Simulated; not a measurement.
# Where the states of a Be(001) film live

A slab of Be (space group P6₃/mmc) with (001) faces, 8 atomic planes thick (a = 2.285 Å in the plane). Left: states weighed by their share in the top layers of the slab and the vacuum above. Right: by their share in a slice in the middle. Calculated with the PBEsol functional (a plane-wave cutoff of 420 eV and 18 × 18 × 1 k-points). Zero is the Fermi level.

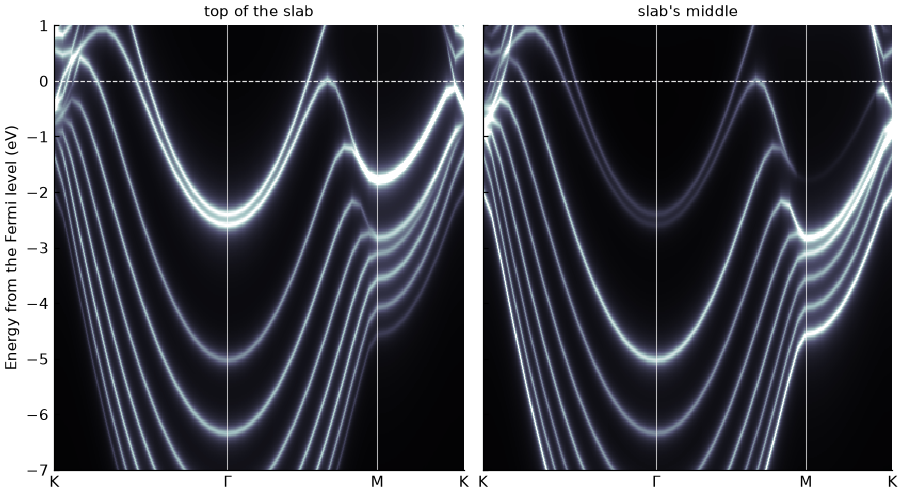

## Read from the plot

1. Which states would you call surface states, and how can you tell?
2. Why are there so many separate lines?

## Answers

1. Those with their weight in the outer layers and next to none in the middle, such as the level at 0.87 eV at K. With only 8 planes, though, a film level with a node in the middle can look much the same.
2. The slab is 8 atomic planes thick, so each bulk band appears as a bundle of standing waves across the film.

Levels at the labelled points that keep to the outer layers:

| point | energy (eV) | weight in the two outer regions (%) | weight in the middle region (%) |
| --- | --- | --- | --- |
| K | 0.87 | 100 | 0 |
| M | −1.79 | 97 | 0 |
| K | −0.44 | 88 | 1 |
| Γ | −2.60 | 89 | 5 |

For comparison, half of all levels shown have more than 53 % of their weight in the outer regions and more than 33 % in the middle one. In a film of 8 planes other surface states can reach the middle too and so miss this list.

For this picture levels are drawn 140 meV wide (full width at half height), and joined by number between the computed points, so a crossing can look like a narrow gap; bright means much weight. Each panel has its own colour scale. Spin–orbit coupling is left out.

Run time: 3.3 s on 4 threads of Arm Neoverse V2, shared host (SCF, states at listed k-points, fields at the nuclei and DOS, PBEsol, Be, 8 atoms, k-mesh 18×18×1, cutoff 420 eV).
